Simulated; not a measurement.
# InGaAs2: random displacements, part 2 of 2

This session takes InGaAs2 and sets out to compute energies and forces of randomly disturbed cells.

DFT r2SCAN, scalar-relativistic, plane waves, PAW. The steps go on from the part before.

## Step 6: Point rms move = 0.266 Å

input.yaml reads:

```yaml
crystal:
  lattice:
    - [4.2250012014, 0.0, 0.0]
    - [0.0, 4.2250012014, 0.0]
    - [0.0, 0.0, 5.962148]
  atoms:
    - { symbol: In, position: [-0.0049579995, 0.0090085628, 0.5360955522] }
    - { symbol: Ga, position: [0.4814707413, 0.5112405355, -0.0533535631] }
    - { symbol: As, position: [0.487751968, 0.0283122032, 0.7538201198] }
    - { symbol: As, position: [0.0357352902, 0.4514386985, 0.2634378911] }
basis:
  ecutwfc: 500
kpoints:
  mp_grid: { grid: [8, 8, 6] }
hamiltonian:
  xc: r2scan
scf:
  occupations: { method: gaussian, width: 0.03 }
output:
  forces: true
  stress: true
  eigenvalues: true
```

Run with:

```sh
$ dft run input.yaml --threads 2 --pin off --max-ram 5120MiB --backend cpu --events-out ev --progress --plain --runs-dir out
```

The program printed:

```text
[... 41 lines left out ...]
SCF 1 converged in 8 iterations: F = -19131.401663 eV  dr2 = 2.67e-8
SCF converged after 8 iterations
Free energy (F): -19131.401663 eV
Harris-Foulkes:  -19131.401663 eV  (|F-HF|=1.85e-8)
Internal energy: -19131.401562 eV  (E = F + TS)
E sigma→0 (E₀):  -19131.401613 eV
Entropy (-TS):   -0.000101 eV (-0.025 meV/atom)
Fermi energy:    7.573611 eV
--- Per-component energies (eV) ---
  E_band       = -706.971417
  E_kinetic    = 564.108086
  E_local      = -7493.006209  (includes V_loc(G=0)·N_el)
  E_nonlocal   = -545.463623
  E_hartree    = 3690.122015
  E_xc         = -410.795888
  E_vxc        = -333.737464  (∫ρ·V_xc dr)
  E_paw        = -9884.215291  (= ΣΔE_a)
  E_vpaw       = -298.486197  (= ΣTr[D̂ρ^β])
  E_aug_tail   = -0.000044  (compensation charges beyond the density's cutoff)
  E_vtau       = 19.371303  (kinetic-family band-sum trace: ∫τ·v_τ [+ j·A + Jᵃ·Aᵃ] dr)
  E_ewald      = -5049.548268
  E_core_change = -2.602340  (= ΣΔE_core)
  E_smearing   = -0.000101  (= −TS)
  E_closure    = 0.000000  (closes the sum)
  Σ components = -19131.401663   (vs F -19131.401663, Δ=0.00e0)
--- Forces (eV/Å), atoms counted from 1 ---
  atom   1  In    -0.37294086    -1.62715248    -2.11575840
  atom   2  Ga     0.28309325     0.44818887     3.08835779
  atom   3  As     0.54299655    -0.94148424     0.90910982
  atom   4  As    -0.45315847     2.12042610    -1.88167801
  max |Σ_I F_I| component: 3.12e-5 eV/Å
--- Stress (GPa, compression-positive) ---
        3.494314       0.288973       1.222572
        0.288972       1.268991      -0.975292
        1.222572      -0.975292       0.195927
  P = ⅓ Tr σ = 1.6531 GPa (16.531 kbar)
--- Band table (eV; the first three rows and the last of 196) ---
  k-point 0: bands = ["-29.2838", "-29.2616", "-29.2572", "-29.2454", "-29.2307", "-28.2101", "-28.1995", "-28.1902", "-28.1665", "-28.1635", "-8.5513", "-8.4078", "-8.3861", "-8.3623", "-8.3500", "-8.2232", "-8.0441", "-7.9652", "-7.8995", "-7.8769", "-5.7076", "-2.9739", "0.8164", "3.9074", "4.2996", "6.6627", "6.8736", "7.2880", "7.6150", "8.6585", "9.1464", "10.8584", "11.1273"]
  k-point 1: bands = ["-29.2838", "-29.2616", "-29.2572", "-29.2454", "-29.2307", "-28.2101", "-28.1995", "-28.1902", "-28.1665", "-28.1635", "-8.5500", "-8.4076", "-8.3856", "-8.3622", "-8.3500", "-8.2276", "-8.0447", "-7.9651", "-7.8992", "-7.8769", "-5.6461", "-3.1683", "1.1564", "3.9547", "4.3600", "5.6653", "6.8489", "7.3174", "7.9408", "8.8093", "9.3575", "10.9024", "11.4308"]
  k-point 2: bands = ["-29.2838", "-29.2616", "-29.2572", "-29.2454", "-29.2307", "-28.2101", "-28.1995", "-28.1902", "-28.1665", "-28.1635", "-8.5473", "-8.4071", "-8.3846", "-8.3620", "-8.3499", "-8.2364", "-8.0459", "-7.9651", "-7.8987", "-7.8769", "-5.5024", "-3.5367", "1.9770", "4.0380", "4.3976", "4.5767", "6.5893", "6.9120", "8.1672", "9.2021", "9.9380", "10.7838", "12.2313"]
  k-point 195: bands = ["-29.2826", "-29.2619", "-29.2579", "-29.2463", "-29.2303", "-28.2102", "-28.1992", "-28.1901", "-28.1657", "-28.1637", "-8.5568", "-8.3984", "-8.3900", "-8.3666", "-8.3484", "-8.1586", "-8.0902", "-7.9360", "-7.9230", "-7.8665", "-4.0195", "-2.5959", "0.2363", "0.8585", "3.6826", "4.1132", "4.2798", "4.6436", "10.2176", "10.6003", "12.0084", "12.2676", "12.8800"]
```

Wall time 88 s (2 threads of Arm Neoverse V1, shared host); peak memory 0.97 GiB.

## Step 7: At rms move = 0.064 Å

input.yaml reads:

```yaml
crystal:
  lattice:
    - [4.2386173038, -0.1726079702, -0.0098143826]
    - [-0.1726079702, 4.1346725382, 0.0140366061]
    - [-0.0138496532, 0.0198078814, 6.3153186143]
  atoms:
    - { symbol: In, position: [0.0149607836, -0.011841879, 0.5065783455] }
    - { symbol: Ga, position: [0.4923407767, 0.4987702428, -0.0034620547] }
    - { symbol: As, position: [0.4963034727, 0.0178662754, 0.7674956873] }
    - { symbol: As, position: [-0.0036050331, 0.4952053609, 0.2293880219] }
basis:
  ecutwfc: 500
kpoints:
  mp_grid: { grid: [8, 8, 6] }
hamiltonian:
  xc: r2scan
scf:
  occupations: { method: gaussian, width: 0.03 }
output:
  forces: true
  stress: true
  eigenvalues: true
```

Run with:

```sh
$ dft run input.yaml --threads 2 --pin off --max-ram 5120MiB --backend cpu --events-out ev --progress --plain --runs-dir out
```

The program printed:

```text
Warning: RAYON_NUM_THREADS=2 ignored (pool sized by the plan → 2); use --threads N
Engine: dft, aarch64-unknown-linux-gnu
Pseudopotentials: kind: paw
Pseudopotential: In, paw, valence charge 13, recommended cutoff 500 eV (meta_gga), In.paw
Pseudopotential: Ga, paw, valence charge 13, recommended cutoff 500 eV (meta_gga), Ga.paw
Pseudopotential: As, paw, valence charge 15, recommended cutoff 500 eV (meta_gga), As.paw
Functional definition: r2SCAN
  parameter k0 = 0.174
  parameter k1 = 0.065
  parameter a1 = 4.9479
  exchange = r2scan_x(k0 = k0, k1 = k1, a1 = a1)
  correlation = r2scan_c
Crystal: 4 atoms, lattice volume = 110.488 Å³
Basis set: ecut = 500 eV, 2807 PW (Γ), exchange–correlation on 128×128×192 points (64 copies of the dense FFT grid, shifted against one another)
Bands: 34, of which v1, the nominal top of the filled ones, is band 28 counted from 1 (27 counted from 0)
Symmetry: 1 space group operations
Space group: P1 (ITA 1), of the structure as read, at distance tolerance 4.8e-5 Å
k-points: 196 of 384 (time reversal used)
Non-local potential: In, projectors of the file, l = 0: 2, l = 1: 2, l = 2: 2, l = 3: 2
Non-local potential: Ga, projectors of the file, l = 0: 2, l = 1: 2, l = 2: 3, l = 3: 1
Non-local potential: As, projectors of the file, l = 0: 2, l = 1: 2, l = 2: 3, l = 3: 1
PAW form: soft (Blöchl's): semilocal exchange-correlation on the pseudo side does not see the compensation charge
PAW frozen core: In, regenerated for the run's functional (the file was generated under x = pbe(κ = 0.804, μ = 0.2195149727645171), c = pbe(β = 0.06672455060314922))
PAW frozen core: Ga, regenerated for the run's functional (the file was generated under x = pbe(κ = 0.804, μ = 0.2195149727645171), c = pbe(β = 0.06672455060314922))
PAW frozen core: As, regenerated for the run's functional (the file was generated under x = pbe(κ = 0.804, μ = 0.2195149727645171), c = pbe(β = 0.06672455060314922))
PAW one-centre angular grid: In, 590 points (default); XC on 289 of its mesh's 2783 points in the sphere
PAW one-centre angular grid: Ga, 590 points (default); XC on 160 Gauss nodes
PAW one-centre angular grid: As, 590 points (default); XC on 160 Gauss nodes
Initial density: superposition of atomic densities (neutral atoms: chi_scale 0, normalization atom), corrected by the library's trained network
Initial wavefunctions: pseudopotential atomic-orbital guess
Functional: x = r2scan, c = r2scan; τ floored in thin density (d = 2e-4 eV/Å³)
SCF iter   1: F=—  HF=-19132.561805 eV  |F-HF|=—  |Δ(HF+E_count)|=         —  Δρ=6.84e-3  dr2=2.35e-2  dr2_τ=8.96e-3  ethr=1.77e-3  ⟨swp⟩=6.4  Hψ=27179  notcnv=0  defer=1
preconditioner: auto → Resta (q_TF=auto, 2.436 Å⁻¹)  ε∞=3.1  [insulator: Δε(μ)=0.139 eV  Ē_g=14.664 eV  σ=0.030 eV  W_gap=1.00  n_scr=28 (ndim 8)  ℏωp=21.2 eV  f_vac=0.113  D(μ)=0.00/eV (n_scr^D=0)  ε∞_Penn≈3.1]
SCF iter   2: F=—  HF=-19132.569104 eV  |F-HF|=—  |Δ(HF+E_count)|=   7.30e-3  Δρ=2.33e-3  dr2=4.03e-3  dr2_τ=1.19e-4  ethr=4.19e-5  ⟨swp⟩=2.1  Hψ=14570  notcnv=0  defer=339
SCF iter   3: F=—  HF=-19132.569228 eV  |F-HF|=—  |Δ(HF+E_count)|=   1.24e-4  Δρ=1.46e-3  dr2=1.39e-3  dr2_τ=2.04e-5  ethr=7.19e-6  ⟨swp⟩=2.0  Hψ=7392  notcnv=0  defer=143
automatic band count: iteration 3 solves 33 bands in place of 34: the levels show a gap, and the empty bands left out lie too high to hold charge; the band table lists the bands solved (type scf.n_extra_bands for more)
SCF iter   4: F=—  HF=-19132.569435 eV  |F-HF|=—  |Δ(HF+E_count)|=   2.06e-4  Δρ=2.49e-4  dr2=8.68e-5  dr2_τ=1.40e-6  ethr=2.49e-6  ⟨swp⟩=2.0  Hψ=9181  notcnv=0  defer=143
SCF iter   5: F=—  HF=-19132.569455 eV  |F-HF|=—  |Δ(HF+E_count)|=   2.00e-5  Δρ=8.98e-5  dr2=1.15e-5  dr2_τ=1.72e-7  ethr=1.55e-7  ⟨swp⟩=2.0  Hψ=11813  notcnv=0  defer=143
SCF iter   6: F=—  HF=-19132.569459 eV  |F-HF|=—  |Δ(HF+E_count)|=   4.39e-6  Δρ=3.67e-5  dr2=2.10e-6  dr2_τ=2.89e-8  ethr=2.06e-8  ⟨swp⟩=2.0  Hψ=11813  notcnv=0  defer=143
SCF iter   7: F=-19132.569460 eV  HF=-19132.569460 eV  |F-HF|=4.97e-8  |Δ(HF+E_count)|=   1.23e-6  Δρ=7.36e-6  dr2=7.75e-8  dr2_τ=9.92e-10  ethr=1.79e-10  ⟨swp⟩=6.6  Hψ=29433  notcnv=0
SCF 1 converged in 7 iterations: F = -19132.569460 eV  dr2 = 7.75e-8
SCF converged after 7 iterations
Free energy (F): -19132.569460 eV
Harris-Foulkes:  -19132.569460 eV  (|F-HF|=4.97e-8)
Internal energy: -19132.569460 eV  (E = F + TS)
E sigma→0 (E₀):  -19132.569460 eV
Entropy (-TS):   -0.000001 eV (-0.000 meV/atom)
Fermi energy:    6.827416 eV
--- Per-component energies (eV) ---
  E_band       = -721.531118
  E_kinetic    = 559.936762
  E_local      = -7495.304175  (includes V_loc(G=0)·N_el)
  E_nonlocal   = -545.000386
  E_hartree    = 3685.454836
  E_xc         = -408.900770
  E_vxc        = -331.050752  (∫ρ·V_xc dr)
  E_paw        = -9885.177037  (= ΣΔE_a)
  E_vpaw       = -300.250990  (= ΣTr[D̂ρ^β])
  E_aug_tail   = -0.000047  (compensation charges beyond the density's cutoff)
  E_vtau       = 19.233039  (kinetic-family band-sum trace: ∫τ·v_τ [+ j·A + Jᵃ·Aᵃ] dr)
  E_ewald      = -5040.976304
  E_core_change = -2.602340  (= ΣΔE_core)
  E_smearing   = -0.000001  (= −TS)
  E_closure    = 0.000000  (closes the sum)
  Σ components = -19132.569460   (vs F -19132.569460, Δ=0.00e0)
--- Forces (eV/Å), atoms counted from 1 ---
  atom   1  In    -0.50412681     0.21487936    -0.40769172
  atom   2  Ga    -0.00082853     0.43501113     0.33681939
  atom   3  As     0.51548099    -0.55943299     0.01798567
  atom   4  As    -0.01051358    -0.09045438     0.05287349
  max |Σ_I F_I| component: 1.32e-5 eV/Å
--- Stress (GPa, compression-positive) ---
       -4.104218       1.606544       0.762780
        1.606544      -2.334346       0.479929
        0.762780       0.479929      -5.894973
  P = ⅓ Tr σ = -4.1112 GPa (-41.112 kbar)
--- Band table (eV; the first three rows and the last of 196) ---
  k-point 0: bands = ["-29.1250", "-29.1201", "-29.1067", "-29.1042", "-29.0987", "-29.0020", "-28.9981", "-28.9829", "-28.9754", "-28.9719", "-8.6381", "-8.5820", "-8.5699", "-8.5429", "-8.5232", "-8.3030", "-8.1885", "-8.1644", "-8.1360", "-8.1089", "-5.5505", "-3.6962", "0.3118", "4.4025", "4.6032", "6.2274", "6.3692", "6.5225", "6.8938", "8.6438", "9.1108", "10.5306", "10.8466"]
  k-point 1: bands = ["-29.1250", "-29.1201", "-29.1067", "-29.1042", "-29.0987", "-29.0020", "-28.9981", "-28.9829", "-28.9754", "-28.9719", "-8.6373", "-8.5816", "-8.5697", "-8.5428", "-8.5232", "-8.3062", "-8.1888", "-8.1647", "-8.1358", "-8.1085", "-5.4700", "-3.8848", "0.6280", "4.4815", "4.6809", "5.0132", "6.2908", "6.6498", "7.5979", "8.7032", "9.2260", "10.5840", "10.8880"]
  k-point 2: bands = ["-29.1250", "-29.1201", "-29.1067", "-29.1042", "-29.0987", "-29.0020", "-28.9981", "-28.9829", "-28.9754", "-28.9719", "-8.6355", "-8.5809", "-8.5694", "-8.5427", "-8.5231", "-8.3124", "-8.1895", "-8.1653", "-8.1354", "-8.1077", "-5.2449", "-4.2969", "1.4267", "3.7042", "4.7412", "4.9186", "5.8365", "6.1876", "8.6058", "8.9199", "9.4763", "10.1691", "11.5986"]
  k-point 195: bands = ["-29.1249", "-29.1199", "-29.1063", "-29.1035", "-29.0990", "-29.0022", "-28.9975", "-28.9829", "-28.9750", "-28.9715", "-8.6384", "-8.6092", "-8.5581", "-8.5445", "-8.5233", "-8.2676", "-8.2537", "-8.1663", "-8.1515", "-8.0854", "-3.6212", "-3.4111", "0.1767", "1.3363", "3.6317", "3.6517", "3.8184", "3.9121", "10.3344", "10.3920", "10.8058", "11.0155", "11.4091"]
```

Run time: 81 s. Hardware: 2 threads of Arm Neoverse V1, shared host; peak memory 1 GiB.

## Step 8: rms move = 0.135 Å

input.yaml reads:

```yaml
crystal:
  lattice:
    - [4.2736620712, 0.0044528712, -0.0092654171]
    - [0.0044528712, 4.1995665361, -0.0176101708]
    - [-0.0130749757, -0.0248507491, 5.975094545]
  atoms:
    - { symbol: In, position: [-0.0133601073, -0.0005549106, 0.4816703301] }
    - { symbol: Ga, position: [0.4949755266, 0.5339983393, 0.0184441489] }
    - { symbol: As, position: [0.5135147038, -0.0048625243, 0.7594741868] }
    - { symbol: As, position: [0.0048698769, 0.4714190956, 0.2404113342] }
basis:
  ecutwfc: 500
kpoints:
  mp_grid: { grid: [8, 8, 6] }
hamiltonian:
  xc: r2scan
scf:
  occupations: { method: gaussian, width: 0.03 }
output:
  forces: true
  stress: true
  eigenvalues: true
```

Run with:

```sh
$ dft run input.yaml --threads 2 --pin off --max-ram 5120MiB --backend cpu --events-out ev --progress --plain --runs-dir out
```

The program printed:

```text
[... 40 lines left out ...]
SCF 1 converged in 7 iterations: F = -19132.413847 eV  dr2 = 6.85e-8
SCF converged after 7 iterations
Free energy (F): -19132.413847 eV
Harris-Foulkes:  -19132.413847 eV  (|F-HF|=4.12e-8)
Internal energy: -19132.413847 eV  (E = F + TS)
E sigma→0 (E₀):  -19132.413847 eV
Fermi energy:    7.230225 eV
--- Per-component energies (eV) ---
  E_band       = -705.323827
  E_kinetic    = 562.109275
  E_local      = -7420.684202  (includes V_loc(G=0)·N_el)
  E_nonlocal   = -544.997392
  E_hartree    = 3655.817531
  E_xc         = -409.925222
  E_vxc        = -332.470278  (∫ρ·V_xc dr)
  E_paw        = -9885.157433  (= ΣΔE_a)
  E_vpaw       = -300.180415  (= ΣTr[D̂ρ^β])
  E_aug_tail   = -0.000044  (compensation charges beyond the density's cutoff)
  E_vtau       = 19.269164  (kinetic-family band-sum trace: ∫τ·v_τ [+ j·A + Jᵃ·Aᵃ] dr)
  E_ewald      = -5086.974020
  E_core_change = -2.602340  (= ΣΔE_core)
  E_smearing   = -0.000000  (= −TS)
  E_closure    = -0.000000  (closes the sum)
  Σ components = -19132.413847   (vs F -19132.413847, Δ=0.00e0)
--- Forces (eV/Å), atoms counted from 1 ---
  atom   1  In     0.58201763    -1.22170819     1.56054347
  atom   2  Ga     0.34229716    -0.81303085    -0.94841994
  atom   3  As    -0.73276465     0.60213004     0.45338583
  atom   4  As    -0.19154976     1.43260204    -1.06555049
  max |Σ_I F_I| component: 4.11e-5 eV/Å
--- Stress (GPa, compression-positive) ---
       -3.869802       0.115478      -0.876765
        0.115478       0.339396      -1.932498
       -0.876766      -1.932498      -1.637066
  P = ⅓ Tr σ = -1.7225 GPa (-17.225 kbar)
--- Band table (eV; the first three rows and the last of 196) ---
  k-point 0: bands = ["-28.9569", "-28.9492", "-28.9277", "-28.9250", "-28.9183", "-28.5392", "-28.5331", "-28.5197", "-28.4996", "-28.4967", "-8.3397", "-8.2813", "-8.2772", "-8.2420", "-8.2222", "-8.1040", "-7.9536", "-7.9019", "-7.8483", "-7.8290", "-5.4135", "-3.2549", "0.7363", "4.3483", "4.6322", "6.4798", "6.8902", "7.0142", "7.3207", "8.7785", "9.0145", "10.9069", "11.1025"]
  k-point 1: bands = ["-28.9569", "-28.9492", "-28.9277", "-28.9250", "-28.9183", "-28.5392", "-28.5331", "-28.5197", "-28.4996", "-28.4967", "-8.3375", "-8.2810", "-8.2769", "-8.2419", "-8.2222", "-8.1085", "-7.9547", "-7.9024", "-7.8479", "-7.8290", "-5.3258", "-3.4700", "1.0713", "4.4378", "4.7226", "5.4796", "6.7535", "6.7777", "8.0740", "8.8519", "9.2646", "10.8292", "11.3606"]
  k-point 2: bands = ["-28.9569", "-28.9492", "-28.9277", "-28.9250", "-28.9183", "-28.5392", "-28.5331", "-28.5197", "-28.4996", "-28.4967", "-8.3328", "-8.2803", "-8.2763", "-8.2416", "-8.2221", "-8.1176", "-7.9567", "-7.9035", "-7.8471", "-7.8291", "-5.0871", "-3.9254", "1.8961", "4.1891", "4.6763", "5.0417", "6.2378", "6.2562", "8.6314", "9.2892", "9.7944", "10.4469", "12.2567"]
  k-point 195: bands = ["-28.9563", "-28.9495", "-28.9275", "-28.9251", "-28.9181", "-28.5392", "-28.5328", "-28.5194", "-28.4990", "-28.4970", "-8.3559", "-8.3102", "-8.2547", "-8.2373", "-8.2314", "-8.0877", "-7.9791", "-7.8792", "-7.8674", "-7.8206", "-3.5392", "-3.0079", "0.5225", "1.1914", "3.7715", "3.8237", "4.1102", "4.2586", "10.8907", "11.4026", "11.6320", "12.0119", "12.0998"]
```

It took 80 s on 2 threads of Arm Neoverse V1, shared host; peak memory 0.98 GiB.

## Step 9: All points together

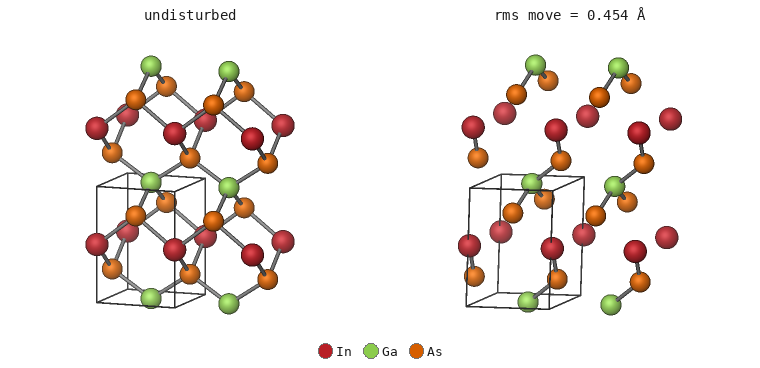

The undisturbed cell and the costliest point of the scan, at one scale, with neighbouring cells.

Collected from the runs (energy zero: the undisturbed cell):

| rms move (Å) | ΔE (meV/atom) | largest force (eV/Å) | shortest distance (Å) | pressure (GPa) | gap on the mesh (eV) |
| --- | --- | --- | --- | --- | --- |
| 0.000 | 0.0 | 0.06 | 2.52 | -2.4 | 0.06 |
| 0.064 | 58.7 | 0.76 | 2.47 | -4.1 | 0.14 |
| 0.121 | 83.0 | 2.16 | 2.46 | -1.3 | 0.08 |
| 0.135 | 97.6 | 2.07 | 2.46 | -1.7 | 0.18 |
| 0.266 | 350.6 | 3.13 | 2.34 | 1.7 | 0.00 |
| 0.454 | 1243.1 | 14.38 | 1.98 | 10.8 | 0.04 |

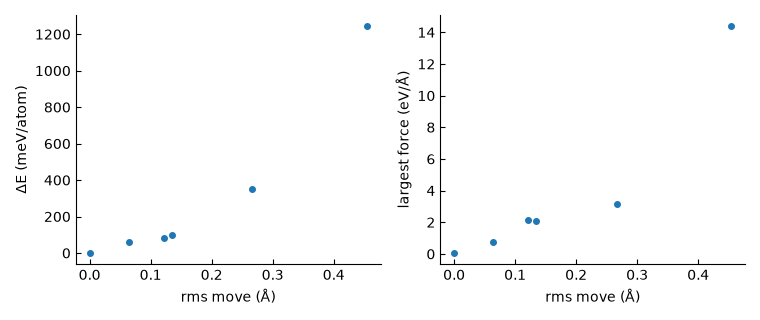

ΔE and largest force along the scan.

## Step 10: Summary of results

What follows sums up all 2 parts.

| quantity | value |
| --- | --- |
| costliest cell | 1243.1 meV/atom at an rms move of 0.454 Å |

The cost runs from 58.7 to 1243.1 meV/atom. Energy over the square of the rms move lies between 4.9 and 14.4 eV/Å² per atom; a harmonic solid under isotropic random moves would keep it roughly constant, while strain and close contacts change it. The gap on the mesh, 0.06 eV at the start, reads zero at rms move = 0.266.

Spin-orbit coupling is left out, though the cell holds In; it can move the gap.
